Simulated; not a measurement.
# Atoms in SrMgF₄

SrMgF₄ (space group Cmc2₁, No. 36); a = 3.930 Å, b = 14.482 Å and c = 5.605 Å. This is the relaxed structure, by PBEsol.

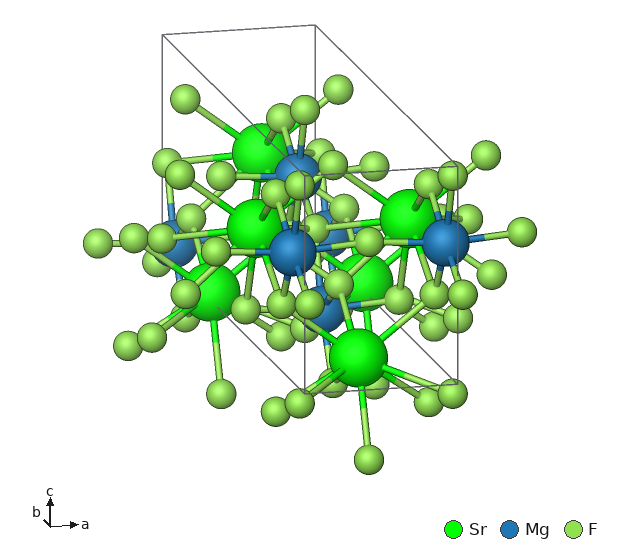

Thin lines mark the conventional cell. Atoms beyond the cell are drawn where they complete the neighbours of those inside.

## Read from the plot

1. How many F atoms surround each Sr, and how far away?
2. How many F atoms surround each Mg, and how are they arranged?

## Answers

1. Nine F, 2.44–2.90 Å away.
2. Six F, at the corners of a distorted octahedron, 1.95–2.03 Å away.

The structure is taken as given: this run doesn't tell whether it is the form that the compound takes at room conditions.

Measured cost: 6.3 s on 1 × NVIDIA GB200 with 12 threads of Arm Neoverse V2, shared host (cell relaxation, PBEsol, SrMgF4, 12 atoms, k-mesh 7×7×5, cutoff 420 eV).
